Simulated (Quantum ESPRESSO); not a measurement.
# Angle-resolved view of trilayer ABC graphene

Wanted: the bands by layer, the work function or ionisation potential, and valence spectra of trilayer ABC graphene.

From the literature, measured:
- Work function, 3 ML region: 4.45 eV (threshold X-PEEM, erfc fit, Schottky corrected; furnace (CCS) grown on 6H-SiC(000-1), 3 ML region; local micron-scale region on SiC; graphene electron-doped by interface charge transfer; Schottky-corrected threshold). “Microscopic correlation between chemical and electronic states in epitaxial graphene on SiC(000-1)”, 2011, arxiv:1104.1359.

Method: DFT, PBEsol, plane waves, ultrasoft GBRV pseudopotentials, scalar-relativistic, in Quantum ESPRESSO 7.5.

The database entry behind the starting cell is an old determination (1942), so it need not match the best structure at ambient conditions.

## Step 1: The structure

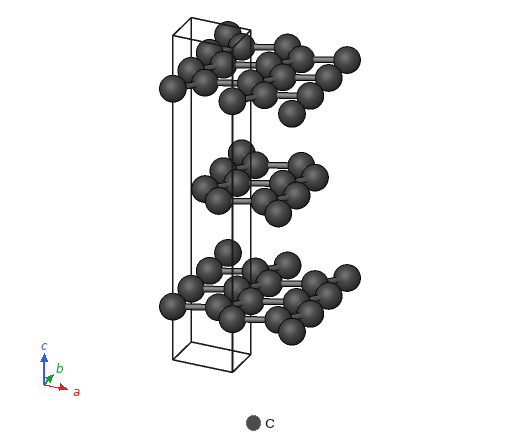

The cell as given, slightly off an axis (carbon dark grey). 2×3×1 cells are drawn. This picture shows the conventional cell, with its axes. Bonds to atoms that aren't drawn are left out. Some periodic images of atoms are drawn too.

## Step 2: The crystal that the slab is cut from

The crystal itself, as given and without relaxation, is the reference for what the surface changes.

scf.in reads:

```
&control
  calculation = 'scf'
  prefix = 'pes'
  outdir = './tmp'
  pseudo_dir = './pp'
  tprnfor = .true.
  tstress = .true.
/
&system
  ibrav = 0
  nat = 2
  ntyp = 1
  ecutwfc = 40.0
  ecutrho = 200.0
  occupations = 'smearing'
  nbnd = 8
  smearing = 'fd'
  degauss = 0.00367
/
&electrons
  conv_thr = 2e-09
  mixing_beta = 0.5
  electron_maxstep = 120
/
ATOMIC_SPECIES
C 12.0110 c_pbesol_v1.2.uspp.F.UPF
CELL_PARAMETERS angstrom
 1.228028711 0.709002707 3.347011450
 -1.228028711 0.709002707 3.347011450
 0.000000000 -1.418005414 3.347011450
ATOMIC_POSITIONS crystal
C 0.164000000 0.164000000 0.164000000
C 0.836000000 0.836000000 0.836000000
K_POINTS automatic
12 12 12 0 0 0
```

On the command line:

```bash
$ OMP_NUM_THREADS=1 mpirun -n 8 pw.x -nk 8 -in scf.in > scf.out
```

Output:

```text
Program PWSCF v.7.5 starts

     This program is part of the open-source Quantum ESPRESSO suite
     for quantum simulation of materials; please cite
         "P. Giannozzi et al., J. Phys.:Condens. Matter 21 395502 (2009);
         "P. Giannozzi et al., J. Phys.:Condens. Matter 29 465901 (2017);
         "P. Giannozzi et al., J. Chem. Phys. 152 154105 (2020);
          URL
     in publications or presentations arising from this work. More details at

     Parallel version (MPI & OpenMP), running on       8 processor cores
     Number of MPI processes:                 8
     Threads/MPI process:                     1

     MPI processes distributed on     1 nodes
     457521 MiB available memory on the printing compute node when the environment starts

     Current dimensions of program PWSCF are:
     Max number of different atomic species (ntypx) = 10
     Max number of k-points (npk) =  40000
     Max angular momentum in pseudopotentials (lmaxx) =  4
     Message from routine setup:
     using ibrav=0 with symmetry is DISCOURAGED, use correct ibrav instead

     K-points division:     npool     =       8
     Subspace diagonalization in iterative solution of the eigenvalue problem:
     a serial algorithm will be used

     G-vector sticks info
     --------------------
     sticks:   dense  smooth     PW     G-vecs:    dense   smooth      PW
     Sum         479     379    143                 5651     4051     945

     Using Slab Decomposition

     bravais-lattice index     =            0
     lattice parameter (alat)  =       6.8692  a.u.
     unit-cell volume          =     117.9944 (a.u.)^3
     number of atoms/cell      =            2
     number of atomic types    =            1
     number of electrons       =         8.00
     number of Kohn-Sham states=            8
     kinetic-energy cutoff     =      40.0000  Ry
     charge density cutoff     =     200.0000  Ry
     scf convergence threshold =      2.0E-09
     mixing beta               =       0.5000
     number of iterations used =            8  plain     mixing
     Exchange-correlation= SLA  PW   PSX  PSC
                           (   1   4  10   8   0   0   0)

     celldm(1)=   6.869154  celldm(2)=   0.000000  celldm(3)=   0.000000
     celldm(4)=   0.000000  celldm(5)=   0.000000  celldm(6)=   0.000000

     crystal axes: (cart. coord. in units of alat)
               a(1) = (   0.337835   0.195049   0.920773 )
               a(2) = (  -0.337835   0.195049   0.920773 )
               a(3) = (   0.000000  -0.390098   0.920773 )

     reciprocal axes: (cart. coord. in units 2 pi/alat)
               b(1) = (  1.480014  0.854487  0.362014 )
               b(2) = ( -1.480014  0.854487  0.362014 )
               b(3) = (  0.000000 -1.708973  0.362014 )

     PseudoPot. # 1 for C  read from file:
     ./pp/c_pbesol_v1.2.uspp.F.UPF
     Pseudo is Ultrasoft + core correction, Zval =  4.0
     Generated by new atomic code, or converted to UPF format
     Using radial grid of  721 points,  4 beta functions with:
                l(1) =   0
                l(2) =   0
                l(3) =   1
                l(4) =   1
     Q(r) pseudized with  8 coefficients,  rinner =    1.100   1.100   1.100

     atomic species   valence    mass     pseudopotential
     C                 4.00    12.01100     C ( 1.00)

     12 Sym. Ops., with inversion, found

   Cartesian axes

     site n.     atom                  positions (alat units)
         1        C      tau(   1) = (   0.0000000   0.0000000   0.4530205  )
         2        C      tau(   2) = (   0.0000000  -0.0000000   2.3092998  )

     number of k points=   189  Fermi-Dirac smearing, width (Ry)=  0.0037

     Number of k-points >= 100: set verbosity='high' to print them.

     Dense  grid:     5651 G-vectors     FFT dimensions: (  32,  32,  32)

     Smooth grid:     4051 G-vectors     FFT dimensions: (  27,  27,  27)

     Estimated max dynamical RAM per process >       7.15 MB

     Estimated total dynamical RAM >      47.54 MB

     Initial potential from superposition of free atoms

     starting charge       7.9999, renormalised to       8.0000
     Starting wfcs are    8 randomized atomic wfcs

     total cpu time spent up to now is        0.2 secs

     per-process dynamical memory:    10.2 Mb

     Self-consistent Calculation

     iteration #  1     ecut=    40.00 Ry     beta= 0.50
     Davidson diagonalization with overlap
     ethr =  1.00E-02,  avg # of iterations =  4.3

     total cpu time spent up to now is        0.5 secs

     total energy              =     -22.94022089 Ry
     estimated scf accuracy    <       0.19280717 Ry

     iteration #  2     ecut=    40.00 Ry     beta= 0.50
     Davidson diagonalization with overlap
     ethr =  2.41E-03,  avg # of iterations =  1.4

     total cpu time spent up to now is        0.7 secs

     total energy              =     -22.94542967 Ry
     estimated scf accuracy    <       0.01755614 Ry

     iteration #  3     ecut=    40.00 Ry     beta= 0.50
     Davidson diagonalization with overlap
     ethr =  2.19E-04,  avg # of iterations =  2.8

     total cpu time spent up to now is        1.0 secs

     total energy              =     -22.94796741 Ry
     estimated scf accuracy    <       0.00041509 Ry

     iteration #  4     ecut=    40.00 Ry     beta= 0.50
     Davidson diagonalization with overlap
     ethr =  5.19E-06,  avg # of iterations =  3.4

     total cpu time spent up to now is        1.2 secs

     total energy              =     -22.94799742 Ry
     estimated scf accuracy    <       0.00001771 Ry

     iteration #  5     ecut=    40.00 Ry     beta= 0.50
     Davidson diagonalization with overlap
     ethr =  2.21E-07,  avg # of iterations =  2.0

     total cpu time spent up to now is        1.4 secs

     total energy              =     -22.94800108 Ry
     estimated scf accuracy    <       0.00000077 Ry

     iteration #  6     ecut=    40.00 Ry     beta= 0.50
     Davidson diagonalization with overlap
     ethr =  9.61E-09,  avg # of iterations =  1.5

     total cpu time spent up to now is        1.6 secs

     total energy              =     -22.94800117 Ry
     estimated scf accuracy    <       0.00000002 Ry

     iteration #  7     ecut=    40.00 Ry     beta= 0.50
     Davidson diagonalization with overlap
     ethr =  1.97E-10,  avg # of iterations =  2.2

     total cpu time spent up to now is        1.8 secs

     End of self-consistent calculation

     Number of k-points >= 100: set verbosity='high' to print the bands.

     the Fermi energy is     7.0242 ev

!    total energy              =     -22.94800118 Ry
     estimated scf accuracy    <          1.9E-10 Ry
     smearing contrib. (-TS)   =      -0.00000072 Ry
     internal energy E=F+TS    =     -22.94800046 Ry

     The total energy is F=E-TS. E is the sum of the following terms:
     one-electron contribution =      -5.41756272 Ry
     hartree contribution      =       6.67285069 Ry
     xc contribution           =      -7.22178364 Ry
     ewald contribution        =     -16.98150478 Ry

     convergence has been achieved in   7 iterations

     Forces acting on atoms (cartesian axes, Ry/au):

     atom    1 type  1   force =     0.00000000    0.00000000    0.03362123
     atom    2 type  1   force =    -0.00000000   -0.00000000   -0.03362123

     Total force =     0.047548     Total SCF correction =     0.000002

     Computing stress (Cartesian axis) and pressure

          total   stress  (Ry/bohr**3)                   (kbar)     P=        9.66
   0.00008625  -0.00000000   0.00000000           12.69       -0.00        0.00
   0.00000000   0.00008625  -0.00000000            0.00       12.69       -0.00
   0.00000000  -0.00000000   0.00002443            0.00       -0.00        3.59

     XML data file, charge density, pseudopotentials, collected wavefunctions

     Called by init_run:

     Called by electrons:

     Called by c_bands:

     Called by *egterg:

     Called by h_psi:
                                        0.00s GPU  (     587 calls)

     General routines

     Parallel routines

=------------------------------------------------------------------------------=
   JOB DONE.
=------------------------------------------------------------------------------=
```

Elapsed: 2.5 s, on 8 MPI ranks of Arm Neoverse V2, shared host; 19 s of CPU time.

Numbers from this step:

* free energy: -312.2235 eV
* Fermi energy: 7.024 eV
* pressure: 0.966 GPa
* gap on the k-mesh: 0.7649 eV

At this level the gap is 0.76 eV on the k-mesh of the self-consistent run, which can miss the band edges.

(Part 1 of 7 ends here.)

[Logs are printed without paths, hosts, clocks, repeated set-up lines and the standing remarks that a program may print on its own settings, such as how far it seeks lower states.]

[Hosts, paths, dates, database ids (printed as entryN), source tags and the programs' standing remarks are cut or masked in the printed files.]

[Maps of the electrostatic potential energy from the unnamed code leave out the sawtooth potential of an applied field or a dipole correction, so their vacuum need not be flat; work functions include it.]
